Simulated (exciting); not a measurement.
# The Ga K edge of GaN from the Bethe–Salpeter equation

GaN, hexagonal, space group P6₃mc (No. 186); a = 3.180 Å and c = 5.166 Å. The absorbing Ga atom has four N at 1.94 Å as nearest neighbours. The Ga K edge comes from the Bethe–Salpeter equation on LDA bands in exciting, an all-electron program, with 18 empty bands on 5 × 5 × 3 k-points and a Lorentzian half width of 0.91 eV. One curve leaves out the interaction between the excited electron and the core hole.

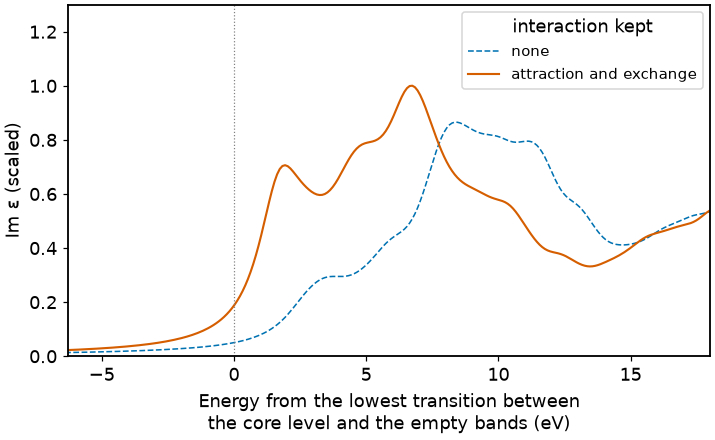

In the range drawn the curve without any interaction is highest at 8.4 eV, the one with the full interaction at 6.7 eV. Of the absorption drawn, the part below 3 eV rises from 6 to 18 %: the attraction between the electron and the hole moves weight down. The first bright line lies 1.3 eV above the plot's zero. On 75 k-points such energies aren't converged. Leaving out the exchange part of the interaction changes the curve by at most 1 % of its height. With 75 k-points the small features at higher energy aren't all real.

Unless a measurement is named, the values are calculated.

Wall times in the study that this comes from, which may hold more runs than are used here (exciting, LDA, LAPW, GaN, 4 atoms), on shared hosts:

| run | k-mesh | empty bands | hardware | runs | wall time |
| --- | --- | --- | --- | --- | --- |
| SCF | 6×6×3 | – | 2 MPI ranks of Arm Neoverse V2 | 2 | 60 to 68 s each |
| core-level BSE | 5×5×3 | 18 | 2 MPI ranks of Arm Neoverse V2 | 1 | 18 min |
| independent-particle core spectrum, from stored matrix elements | 5×5×3 | 18 | 2 threads of Arm Neoverse V2 | 1 | 1.5 s |
| core-level BSE without exchange, from stored matrix elements | 5×5×3 | 18 | 2 threads of Arm Neoverse V2 | 1 | 20 s |

Each time is that of one step. Some steps read the files of earlier runs, which need not all be listed here.
